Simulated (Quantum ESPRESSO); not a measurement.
# TlRu: band-structure run (part 1 of 2)

- system: TlRu (F-43m, 2 atoms in the cell)
- method: Kohn-Sham DFT of a periodic cell, rev-vdW-DF2, GBRV 1.5 LDA, no spin polarisation (Quantum ESPRESSO 7.5)

The structure was made by swapping elements on the sites of another compound; it need not be a known phase.

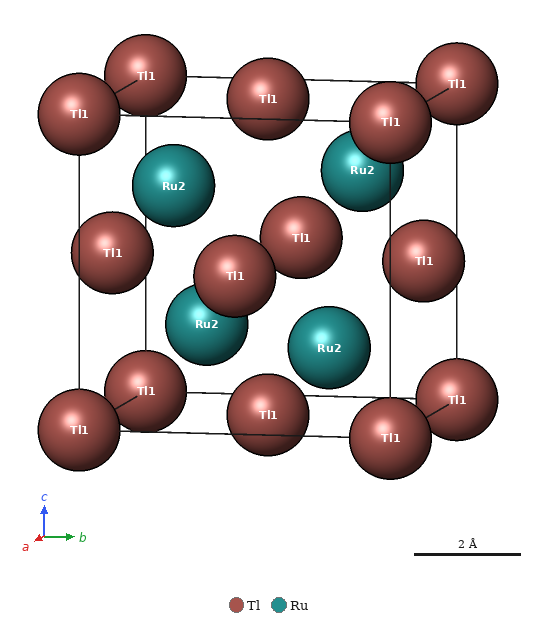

**Figure 1.** The structure (spheres-only view of the cell 4 times as large as that of the calculation, set on its symmetry axes, seen slightly off an axis; atoms are numbered from 1 in the order of the input). An atom can appear more than once, as a periodic image.

Input file:
```
&CONTROL
  calculation = 'scf'
  prefix = 'pwscf'
  outdir = './tmp'
  pseudo_dir = './pseudo'
  tprnfor = .true.
  tstress = .true.
  disk_io = 'low'
/
&SYSTEM
  ibrav = 0
  nat = 2
  ntyp = 2
  ecutwfc = 45
  ecutrho = 360
  nbnd = 22
  input_dft = 'vdw-df2-b86r'
  occupations = 'smearing'
  smearing = 'gaussian'
  degauss = 0.01469973
/
&ELECTRONS
  conv_thr = 4d-10
  electron_maxstep = 120
  mixing_beta = 0.5
/
ATOMIC_SPECIES
Tl   204.3800 tl_lda_v1.2.uspp.F.UPF
Ru   101.0700 ru_lda_v1.2.uspp.F.UPF
CELL_PARAMETERS angstrom
   0.0000000000    3.0045068900    3.0045068900
   3.0045068900    0.0000000000    3.0045068900
   3.0045068900    3.0045068900    0.0000000000
ATOMIC_POSITIONS crystal
Tl     0.0000000000    0.0000000000    0.0000000000
Ru     0.7500000000    0.7500000000    0.7500000000
K_POINTS automatic
8 8 8 0 0 0
```

File bands.in:
```
&CONTROL
  calculation = 'bands'
  prefix = 'pwscf'
  outdir = './tmp'
  pseudo_dir = './pseudo'
  disk_io = 'low'
  verbosity = 'high'
/
&SYSTEM
  ibrav = 0
  nat = 2
  ntyp = 2
  ecutwfc = 45
  ecutrho = 360
  nbnd = 22
  input_dft = 'vdw-df2-b86r'
  occupations = 'smearing'
  smearing = 'gaussian'
  degauss = 0.01469973
/
&ELECTRONS
  conv_thr = 1d-08
  electron_maxstep = 120
  mixing_beta = 0.5
  diago_full_acc = .true.
/
ATOMIC_SPECIES
Tl   204.3800 tl_lda_v1.2.uspp.F.UPF
Ru   101.0700 ru_lda_v1.2.uspp.F.UPF
CELL_PARAMETERS angstrom
   0.0000000000    3.0045068900    3.0045068900
   3.0045068900    0.0000000000    3.0045068900
   3.0045068900    3.0045068900    0.0000000000
ATOMIC_POSITIONS crystal
Tl     0.0000000000    0.0000000000    0.0000000000
Ru     0.7500000000    0.7500000000    0.7500000000
K_POINTS crystal
60
 0.0000000000  0.0000000000  0.0000000000 1
 0.0625000000  0.0000000000  0.0625000000 1
 0.1250000000  0.0000000000  0.1250000000 1
 0.1875000000  0.0000000000  0.1875000000 1
 0.2500000000  0.0000000000  0.2500000000 1
 0.3125000000  0.0000000000  0.3125000000 1
 0.3750000000  0.0000000000  0.3750000000 1
 0.4375000000  0.0000000000  0.4375000000 1
 0.5000000000  0.0000000000  0.5000000000 1
 0.5000000000  0.0625000000  0.5625000000 1
 0.5000000000  0.1250000000  0.6250000000 1
 0.5000000000  0.1875000000  0.6875000000 1
 0.5000000000  0.2500000000  0.7500000000 1
 0.4375000000  0.3125000000  0.7500000000 1
 0.3750000000  0.3750000000  0.7500000000 1
 0.3375000000  0.3375000000  0.6750000000 1
 0.3000000000  0.3000000000  0.6000000000 1
 0.2625000000  0.2625000000  0.5250000000 1
 0.2250000000  0.2250000000  0.4500000000 1
 0.1875000000  0.1875000000  0.3750000000 1
 0.1500000000  0.1500000000  0.3000000000 1
 0.1125000000  0.1125000000  0.2250000000 1
 0.0750000000  0.0750000000  0.1500000000 1
 0.0375000000  0.0375000000  0.0750000000 1
 0.0000000000  0.0000000000  0.0000000000 1
 0.0625000000  0.0625000000  0.0625000000 1
 0.1250000000  0.1250000000  0.1250000000 1
 0.1875000000  0.1875000000  0.1875000000 1
 0.2500000000  0.2500000000  0.2500000000 1
 0.3125000000  0.3125000000  0.3125000000 1
 0.3750000000  0.3750000000  0.3750000000 1
 0.4375000000  0.4375000000  0.4375000000 1
 0.5000000000  0.5000000000  0.5000000000 1
 0.5250000000  0.4500000000  0.5250000000 1
 0.5500000000  0.4000000000  0.5500000000 1
 0.5750000000  0.3500000000  0.5750000000 1
 0.6000000000  0.3000000000  0.6000000000 1
 0.6250000000  0.2500000000  0.6250000000 1
 0.5833333333  0.2500000000  0.6666666667 1
 0.5416666667  0.2500000000  0.7083333333 1
 0.5000000000  0.2500000000  0.7500000000 1
 0.5000000000  0.2857142857  0.7142857143 1
 0.5000000000  0.3214285714  0.6785714286 1
 0.5000000000  0.3571428571  0.6428571429 1
 0.5000000000  0.3928571429  0.6071428571 1
 0.5000000000  0.4285714286  0.5714285714 1
 0.5000000000  0.4642857143  0.5357142857 1
 0.5000000000  0.5000000000  0.5000000000 1
 0.4821428571  0.4821428571  0.5357142857 1
 0.4642857143  0.4642857143  0.5714285714 1
 0.4464285714  0.4464285714  0.6071428571 1
 0.4285714286  0.4285714286  0.6428571429 1
 0.4107142857  0.4107142857  0.6785714286 1
 0.3928571429  0.3928571429  0.7142857143 1
 0.3750000000  0.3750000000  0.7500000000 1
 0.6250000000  0.2500000000  0.6250000000 1
 0.5937500000  0.1875000000  0.5937500000 1
 0.5625000000  0.1250000000  0.5625000000 1
 0.5312500000  0.0625000000  0.5312500000 1
 0.5000000000  0.0000000000  0.5000000000 1
```

Run on 1 thread of Intel Xeon @ 2.90GHz (Ice Lake), 16 GiB of memory available, shared host.

Run as:
```bash
OMP_NUM_THREADS=1 pw.x -in pw.in > pw.out
OMP_NUM_THREADS=1 pw.x -in bands.in > bands.out
```

What the program printed:
```
This program is part of the open-source Quantum ESPRESSO suite
     for quantum simulation of materials; please cite
         "P. Giannozzi et al., J. Phys.:Condens. Matter 21 395502 (2009);
         "P. Giannozzi et al., J. Phys.:Condens. Matter 29 465901 (2017);
         "P. Giannozzi et al., J. Chem. Phys. 152 154105 (2020);
          URL
     in publications or presentations arising from this work. More details at

     IMPORTANT: XC functional enforced from input :
     Exchange-correlation= VDW-DF2-B86R
                           (   1   4  26   0   2   0   0)
     Any further DFT definition will be discarded
     Please, verify this is what you really want

     Message from routine setup:
     using ibrav=0 with symmetry is DISCOURAGED, use correct ibrav instead

     G-vector sticks info
     --------------------
     sticks:   dense  smooth     PW     G-vecs:    dense   smooth      PW
     Sum        1597     805    253                42087    15009    2565

     Using Slab Decomposition

     bravais-lattice index     =            0
     lattice parameter (alat)  =       8.0295  a.u.
     unit-cell volume          =     366.0549 (a.u.)^3
     number of atoms/cell      =            2
     number of atomic types    =            2
     number of electrons       =        29.00
     number of Kohn-Sham states=           22
     kinetic-energy cutoff     =      45.0000  Ry
     charge density cutoff     =     360.0000  Ry
     scf convergence threshold =      4.0E-10
     mixing beta               =       0.5000
     number of iterations used =            8  plain     mixing
     Exchange-correlation= VDW-DF2-B86R
                           (   1   4  26   0   2   0   0)

     celldm(1)=   8.029474  celldm(2)=   0.000000  celldm(3)=   0.000000
     celldm(4)=   0.000000  celldm(5)=   0.000000  celldm(6)=   0.000000

     crystal axes: (cart. coord. in units of alat)
               a(1) = (   0.000000   0.707107   0.707107 )
               a(2) = (   0.707107   0.000000   0.707107 )
               a(3) = (   0.707107   0.707107   0.000000 )

     reciprocal axes: (cart. coord. in units 2 pi/alat)
               b(1) = ( -0.707107  0.707107  0.707107 )
               b(2) = (  0.707107 -0.707107  0.707107 )
               b(3) = (  0.707107  0.707107 -0.707107 )

     PseudoPot. # 1 for Tl read from file:
     tl_lda_v1.2.uspp.F.UPF
     Pseudo is Ultrasoft + core correction, Zval = 13.0
     Generated by new atomic code, or converted to UPF format
     Using radial grid of  899 points,  6 beta functions with:
                l(1) =   0
                l(2) =   0
                l(3) =   1
                l(4) =   1
                l(5) =   2
                l(6) =   2
     Q(r) pseudized with  6 coefficients,  rinner =    1.100   1.100   1.100
                                                       1.100   1.100

     PseudoPot. # 2 for Ru read from file:
     ru_lda_v1.2.uspp.F.UPF
     Pseudo is Ultrasoft + core correction, Zval = 16.0
     Generated by new atomic code, or converted to UPF format
     Using radial grid of  967 points,  6 beta functions with:
                l(1) =   0
                l(2) =   0
                l(3) =   1
                l(4) =   1
                l(5) =   2
                l(6) =   2
     Q(r) pseudized with  8 coefficients,  rinner =    1.300   1.300   1.300
                                                       1.300   1.300

     atomic species   valence    mass     pseudopotential
     Tl               13.00   204.38000     Tl( 1.00)
     Ru               16.00   101.07000     Ru( 1.00)

     24 Sym. Ops. (no inversion) found

   Cartesian axes

     site n.     atom                  positions (alat units)
         1        Tl     tau(   1) = (   0.0000000   0.0000000   0.0000000  )
         2        Ru     tau(   2) = (   1.0606602   1.0606602   1.0606602  )

     number of k points=    29  Gaussian smearing, width (Ry)=  0.0147
                       cart. coord. in units 2pi/alat
        k(    1) = (   0.0000000   0.0000000   0.0000000), wk =   0.0039062
        k(    2) = (   0.0883883   0.0883883  -0.0883883), wk =   0.0312500
        k(    3) = (   0.1767767   0.1767767  -0.1767767), wk =   0.0312500
        k(    4) = (   0.2651650   0.2651650  -0.2651650), wk =   0.0312500
        k(    5) = (  -0.3535534  -0.3535534   0.3535534), wk =   0.0156250
        k(    6) = (   0.1767767   0.0000000   0.0000000), wk =   0.0234375
        k(    7) = (   0.2651650   0.0883883  -0.0883883), wk =   0.0937500
        k(    8) = (   0.3535534   0.1767767  -0.1767767), wk =   0.0937500
        k(    9) = (  -0.2651650  -0.4419417   0.4419417), wk =   0.0937500
        k(   10) = (  -0.1767767  -0.3535534   0.3535534), wk =   0.0937500
        k(   11) = (  -0.0883883  -0.2651650   0.2651650), wk =   0.0937500
        k(   12) = (   0.0000000  -0.1767767   0.1767767), wk =   0.0468750
        k(   13) = (   0.3535534   0.0000000   0.0000000), wk =   0.0234375
        k(   14) = (   0.4419417   0.0883883  -0.0883883), wk =   0.0937500
        k(   15) = (  -0.1767767  -0.5303301   0.5303301), wk =   0.0937500
        k(   16) = (  -0.0883883  -0.4419417   0.4419417), wk =   0.0937500
        k(   17) = (   0.0000000  -0.3535534   0.3535534), wk =   0.0468750
        k(   18) = (   0.5303301  -0.0000000   0.0000000), wk =   0.0234375
        k(   19) = (  -0.0883883  -0.6187184   0.6187184), wk =   0.0937500
        k(   20) = (   0.0000000  -0.5303301   0.5303301), wk =   0.0468750
        k(   21) = (  -0.7071068   0.0000000   0.0000000), wk =   0.0117188
        k(   22) = (   0.3535534   0.1767767   0.0000000), wk =   0.0937500
        k(   23) = (  -0.2651650  -0.4419417   0.6187184), wk =   0.1875000
        k(   24) = (  -0.1767767  -0.3535534   0.5303301), wk =   0.0937500
        k(   25) = (  -0.1767767  -0.5303301   0.7071068), wk =   0.0937500
        k(   26) = (  -0.0883883  -0.4419417   0.6187184), wk =   0.1875000
        k(   27) = (   0.0000000  -0.3535534   0.5303301), wk =   0.0937500
        k(   28) = (  -0.7071068   0.1767767  -0.0000000), wk =   0.0468750
        k(   29) = (  -0.7071068   0.3535534   0.0000000), wk =   0.0234375

     Dense  grid:    42087 G-vectors     FFT dimensions: (  50,  50,  50)

     Smooth grid:    15009 G-vectors     FFT dimensions: (  36,  36,  36)

     Check: negative core charge=   -0.000003

     Initial potential from superposition of free atoms

     starting charge      27.9966, renormalised to      29.0000

     negative rho (up, down):  1.177E-01 0.000E+00

     %%%%%%%%%%%%%%%%%%%%%%%%%%%%%%%%%%%%%%%%%%%%%%%%%%%%%%%%%%%%%%%%%%%%%%%%
     %                                                                      %
     % You are using vdW-DF, which was implemented by the Thonhauser group. %
     % Please cite the following two papers that made this development      %
     % possible and the two reviews that describe the various versions:     %
     %                                                                      %
     %   T. Thonhauser et al., PRL 115, 136402 (2015).                      %
     %   T. Thonhauser et al., PRB 76, 125112 (2007).                       %
     %   K. Berland et al., Rep. Prog. Phys. 78, 066501 (2015).             %
     %   D.C. Langreth et al., J. Phys.: Condens. Matter 21, 084203 (2009). %
     %                                                                      %
     % If you are calculating stress with vdW-DF, please also cite:         %
     %                                                                      %
     %   R. Sabatini et al., J. Phys.: Condens. Matter 24, 424209 (2012).   %
     %                                                                      %
     %%%%%%%%%%%%%%%%%%%%%%%%%%%%%%%%%%%%%%%%%%%%%%%%%%%%%%%%%%%%%%%%%%%%%%%%

     %%%%%%%%%%%%%%%%%%%%%%%%%%%%%%%%%%%%%%%%%%%%%%%%%%%%%%%%%%%%%%%%%%%%%%%%
     %                                                                      %
     %  vdW-DF NEWS:                                                        %
     %                                                                      %
     %  * vdW-DF3 is now available. DOI: 10.1021/acs.jctc.0c00471           %
     %    use with input_dft = 'vdW-DF3-opt1' or 'vdW-DF3-opt2'             %
     %                                                                      %
     %  * Unscreened and range-separated hybrid vdW-DF-cx functionals       %
     %    DOI: 10.1063/1.4986522 and 10.1088/1361-648X/ac2ad2               %
     %    use with input_dft = 'vdW-DF-cx0'    and 'vdW-DF-ahcx'            %
     %  * Unscreened and range-separated hybrid vdW-DF2-b86r functionals    %
     %    DOI: 10.1063/1.4986522 and DOI: 10.1103/PhysRevX.12.041003        %
     %    use with input_dft = 'vdW-DF2-br0' and 'vdW-DF2-ahbr'             %
     %                                                                      %
     %%%%%%%%%%%%%%%%%%%%%%%%%%%%%%%%%%%%%%%%%%%%%%%%%%%%%%%%%%%%%%%%%%%%%%%%

     Starting wfcs are   22 randomized atomic wfcs

     Self-consistent Calculation

     iteration #  1     ecut=    45.00 Ry     beta= 0.50
     Davidson diagonalization with overlap
     ethr =  1.00E-02,  avg # of iterations =  4.9

     negative rho (up, down):  1.151E-01 0.000E+00

     total energy              =    -339.58364635 Ry
     estimated scf accuracy    <       0.46656801 Ry

     iteration #  2     ecut=    45.00 Ry     beta= 0.50
     Davidson diagonalization with overlap
     ethr =  1.61E-03,  avg # of iterations =  2.0

     negative rho (up, down):  1.156E-01 0.000E+00

     total energy              =    -339.63512084 Ry
     estimated scf accuracy    <       0.36198686 Ry

     iteration #  3     ecut=    45.00 Ry     beta= 0.50
     Davidson diagonalization with overlap
     ethr =  1.25E-03,  avg # of iterations =  2.0
```

Time and hardware: the rev-vdW-DF2 band structure behind this (2 atoms in its input) needed 3.4 min of wall time on one thread of Intel Xeon Platinum 8375C (Ice Lake). The machine was shared with other jobs.
